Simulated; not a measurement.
# C_Mg in MgO (Fm-3m), charge 0, part 2 of 2

Aim: the structure, spin and electronic states of C_Mg in MgO (Fm-3m) with charge 0. The model is a cell of 54 host atoms with 1 Mg taken out and 1 C put in.

Plane-wave PAW DFT, r2SCAN; relaxation and single points of a defect supercell.

So far. Step 2 (Relaxation, r2SCAN): Among the atoms that came to bonding distance: O46–C51 1.24 Å (from 2.10).

**3. Single point**

Level of this step: plane-wave PAW DFT, r2SCAN; single point of a neutral defect supercell on the structure relaxed with r2SCAN; PAW set soft_1.

Defect states can disperse in a cell of this size, so the energy is taken again at a 2×2×2 shifted mesh, on the relaxed structure. This run also reports how far each state near the gap is spread.

The sampling is now a 2×2×2 shifted mesh.

Contents of q0.point/input.yaml:

```yaml
crystal:
  checkpoint: "../q0.relax.run"
  host: checkpoint
basis:
  ecutwfc: 500
  xc_grid: 2
hamiltonian:
  xc: r2scan
  pseudopotentials: { kind: paw, paw: { folder: soft_1 } }
kpoints:
  mp_grid: { grid: [2, 2, 2], shift: [0.5, 0.5, 0.5] }
scf:
  occupations: { method: fermi_dirac, width: 0.01 }
  max_iter: 80
output:
  forces: true
  eigenvalues: true
  charged_corrections:
    epsilon: 3.24
    static_epsilon: 10.37
    defect_position: [0.666667, 0.666667, 0.333333]
  eigenstates: { localisation: true }
  populations: true
  band_densities: [{ bands: [v1, v1] }, { bands: [c1, c1] }]
  write_density: true
  write_potential: true
  volumetric_format: npy
checkpoint:
  read: "../q0.relax.run"
  write: "../q0.point.run"
  compress: false
  write_wavefunctions: false
  write_every: 100000
```

Run with:

```
dft run input.yaml --threads 4 --pin off --max-ram 7536MiB --backend cpu --events-out ev --progress --plain --runs-dir out
```

Numbers of over 12 decimals in the logs are rounded to 6 here.

The log of the run:

```text
[...]
crystal.checkpoint: the structure is that of <dir>, a `relax` run, at its step 17: its result, under r2scan at a charge of 0 e; 54 atoms read, 0 with a starting moment; crystal.structure_sha256 for this input is
[...]
Crystal: 54 atoms, lattice volume = 502.776 Å³
Basis set: ecut = 500 eV, 12675 PW (Γ), exchange–correlation on 144×144×144 points (8 copies of the dense FFT grid, shifted against one another)
Bands: 267, of which v1, the nominal top of the filled ones, is band 213 counted from 1 (212 counted from 0)
Symmetry: 1 space group operations
[...]
k-points: 4 of 8 (time reversal used)
[...]
Stability of the state it starts from, as read at its close in the unpolarized treatment: not read negative (Ritz values of 1 − χ₀K, real part plus size of imaginary part, from 1.0 to 2.2, by its mixing steps under no symmetry)
[...]
SCF iter   7: F=-65770.194131 eV  HF=-65770.194131 eV  |F-HF|=1.00e-8  |Δ(HF+E_count)|=   2.19e-8  Δρ=2.69e-6  dr2=1.95e-8  dr2_τ=2.69e-9  ethr=2.35e-11  ⟨swp⟩=11.8  Hψ=6760  notcnv=0
SCF 1 converged in 7 iterations: F = -65770.194131 eV  dr2 = 1.95e-8
[...]
SCF converged after 7 iterations
Free energy (F): -65770.194131 eV
[...]
Internal energy: -65770.194131 eV  (E = F + TS)
E sigma→0 (E₀):  -65770.194131 eV
Fermi energy:    10.473184 eV
[...]
--- Forces (eV/Å), atoms counted from 1 ---
  atom   1  Mg     0.00456531     0.00120939     0.00097336
  atom   2  O     -0.01023262     0.00218893     0.00339690
  [... 18 atoms left out ...]
  atom  21  Mg    -0.00526572     0.01057843    -0.00103789
  [... 6 atoms left out ...]
  atom  28  O     -0.00069282    -0.01287233    -0.03385666
  [... 3 atoms left out ...]
  atom  32  O      0.00285675     0.00460136     0.00253109
  [... 1 atom left out ...]
  atom  34  O      0.00336700    -0.03021978    -0.00179734
  [... 2 atoms left out ...]
  atom  37  Mg    -0.00072336     0.00926293    -0.00621775
  [... 6 atoms left out ...]
  atom  44  O     -0.03640297    -0.01255498    -0.00029879
  [... 1 atom left out ...]
  atom  46  O      0.05153007     0.19297412     0.04344460
  [... 2 atoms left out ...]
  atom  49  Mg    -0.00410196     0.01229316    -0.00714414
  atom  50  O     -0.00173112    -0.03014036     0.00884999
  atom  51  C      0.01902725    -0.06004271     0.01451168
  [... 3 atoms left out ...]
  max |Σ_I F_I| component: 1.19e-2 eV/Å
--- Band table (eV) ---
[...]
[... further k-points left out ...]
--- Löwdin populations: 54 sites ---
  site symbol       q [e]
     0     Mg      8.4376
     1      O      7.4324
  [... 18 atoms left out ...]
    20     Mg      8.4323
  [... 6 atoms left out ...]
    27      O      7.3304
  [... 3 atoms left out ...]
    31      O      7.4331
  [... 1 atom left out ...]
    33      O      7.3419
  [... 2 atoms left out ...]
    36     Mg      8.4322
  [... 6 atoms left out ...]
    43      O      7.3295
  [... 1 atom left out ...]
    45      O      6.5766
  [... 2 atoms left out ...]
    48     Mg      8.4321
    49      O      7.3410
    50      C      3.8257
  [... 3 atoms left out ...]
  spilling = 0.008512 (of n_electrons = 426.000000)
--- Band densities, each state counted as filled ---
  window                                       electrons  max residual (eV)  cut levels
  bands: [v1, v1]                               2.000000             2.9e-9           0
  bands: [c1, c1]                               2.000000             1.2e-4           0
```

Run time: 69 s. Hardware: 4 threads of Arm Neoverse V1, shared host; peak memory 3.3 GiB; 4.5 min of CPU time.

Under r2SCAN at a 2×2×2 shifted mesh the largest force component on this structure is 0.19 eV/Å, so it isn't at rest in these settings.

States next to the filling edge at the first k-point, on the run's own zero (eigenstates.tsv). The participation number counts the atoms that a state is spread over, of 54; bands count from 0.

| spin | band | energy (eV) | occupation | participation | largest share on | share |
| --- | --- | --- | --- | --- | --- | --- |
| both | 207 | 7.242 | 2.00 | 17.3 | O32 | 0.17 |
| both | 208 | 7.344 | 2.00 | 14.6 | O32 | 0.21 |
| both | 209 | 7.374 | 2.00 | 11.1 | O34 | 0.15 |
| both | 210 | 7.577 | 2.00 | 20.5 | O32 | 0.12 |
| both | 211 | 7.721 | 2.00 | 5.1 | O32 | 0.42 |
| both | 212 | 8.445 | 2.00 | 6.4 | C51 | 0.31 |
| both | 213 | 12.346 | 0.00 | 2.7 | C51 | 0.59 |
| both | 214 | 12.393 | 0.00 | 2.7 | C51 | 0.59 |
| both | 215 | 13.725 | 0.00 | 48.5 | Mg11 | 0.04 |
| both | 216 | 15.380 | 0.00 | 27.4 | O46 | 0.10 |
| both | 217 | 15.888 | 0.00 | 46.2 | O46 | 0.05 |

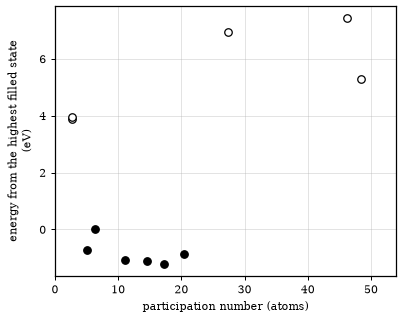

States next to the filling edge at the first k-point: energy against spread. Filled marks are occupied, open marks empty.

Under r2SCAN at the first k-point of a 2×2×2 shifted mesh, the highest filled state is spread over 6 of 54 atoms, and the lowest empty one, 3.90 eV above it, is spread over 3 of 54 atoms.

Valence electrons by atom (Löwdin), nearest atoms first, with the excess over far atoms of the same element, which can also hold differences between inequivalent host sites (the log counts sites from 0):

| atom | distance from the centre (Å) | electrons | excess |
| --- | --- | --- | --- |
| C51 | 0.48 | 3.826 | - |
| O46 | 1.73 | 6.577 | -0.848 |
| O44 | 2.23 | 7.330 | -0.095 |
| O28 | 2.24 | 7.330 | -0.095 |
| O50 | 2.24 | 7.341 | -0.084 |
| O34 | 2.24 | 7.342 | -0.083 |
| O32 | 2.24 | 7.433 | 0.008 |
| Mg37 | 2.87 | 8.432 | -0.004 |

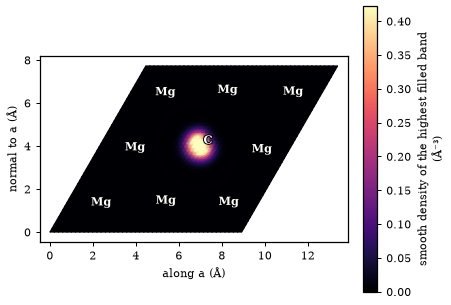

Smooth density of the highest filled band in the ac plane at fractional y = 0.667, through the centre, with atoms of Mg and C within 0.45 Å of it.

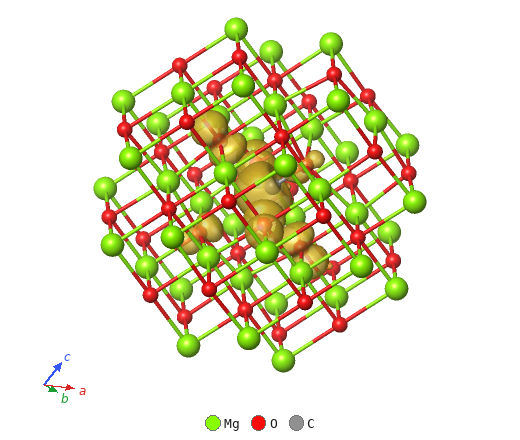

Surface of smooth density of the highest filled band = 0.035 Å⁻³, which holds about 70 % of the integral of its size. Atoms within 5.5 Å of the centre are drawn.

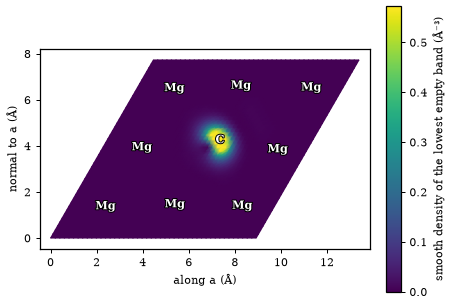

Smooth density of the lowest empty band in the ac plane at fractional y = 0.667, through the centre, with atoms of Mg and C within 0.45 Å of it.

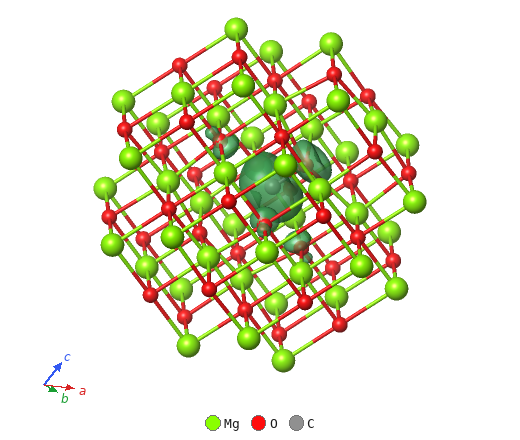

Surface of smooth density of the lowest empty band = 0.052 Å⁻³, which holds about 70 % of the integral of its size. Atoms within 5.5 Å of the centre are drawn.

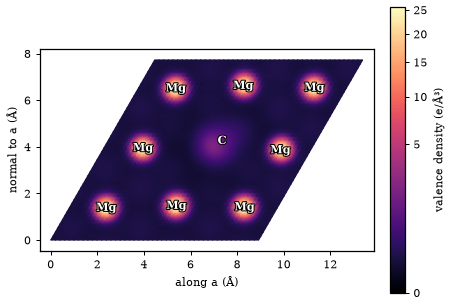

Valence density in the ac plane at fractional y = 0.667, through the centre, with atoms of Mg and C within 0.45 Å of it. It is the smooth field of the valence electrons, not physical close to the nuclei. The colour scale is stretched toward low values.

From the caveats of place-levels on the r2SCAN run of this state at a 2×2×2 shifted mesh, each cut to its opening words:

- charge 0: its alignment with the host at atomic sites is doubtful: the cell is too small to show whether the defect's potential has decayed: take a larger one
- charge 0: the far atoms show a dipole or second moment of the defect's charge, for which the correction takes or leaves out 0.175 eV: further moments aren't read, and [...]

**4. Results**

```
charge                                                                 : 0
total moment                                                           : none, the run has no spin polarisation
energy gained in the first finished relaxation of this state as set up : 2.40 eV, from the randomly displaced start
largest displacement from the ideal sites                              : 0.48 Å
neighbours of C51                                                      : O 1.24, O 2.26, O 2.27, O 2.30, O 2.30, O 2.73, Mg 2.76, Mg 2.76, Mg 2.78, Mg 2.78 Å
move of C51 off its site                                               : 0.48 Å
highest filled state at the first k-point                              : spread over 6 of 54 atoms
lowest empty state at the first k-point                                : 3.90 eV above it, spread over 3 of 54 atoms
```

In words: At charge 0 the cell relaxes by 2.40 eV from its start (a figure that depends in part on that start) in its first finished relaxation; after the last one (r2SCAN) atoms stand up to 0.48 Å from the ideal sites; at the first k-point the highest filled state is spread over 6 of 54 atoms and the lowest empty one lies 3.90 eV above it. place-levels (r2SCAN) holds charge 0 at 0 μB, and puts (+1/0) at 2.98 eV and (0/−1) at 4.17 eV above the valence top, with a gap of 5.68 eV. The energy fell by 2.399 eV from the randomly displaced start; against the sites as typed, C51 ends farthest off, by 0.48 Å, once the mean shift is taken out. Keep in mind: the images are only 8.9 Å apart; r2SCAN makes the gap too small and tends to spread out bound carriers; force components of up to 0.19 eV/Å remain in a run at the final settings.

[Logs are printed without paths, hosts, clocks, repeated set-up lines and the standing remarks that a program may print on its own settings, such as how far it seeks lower states.]

[Hosts, paths, dates, database ids (printed as entryN), source tags and the programs' standing remarks are cut or masked in the printed files.]

[A defect's name tells the site on which it was built; relaxed atoms can leave that site.]

[For some hosts the program warned that the k-mesh of the response run may be too coarse for force constants and the static dielectric constant; such warnings are not shown here.]
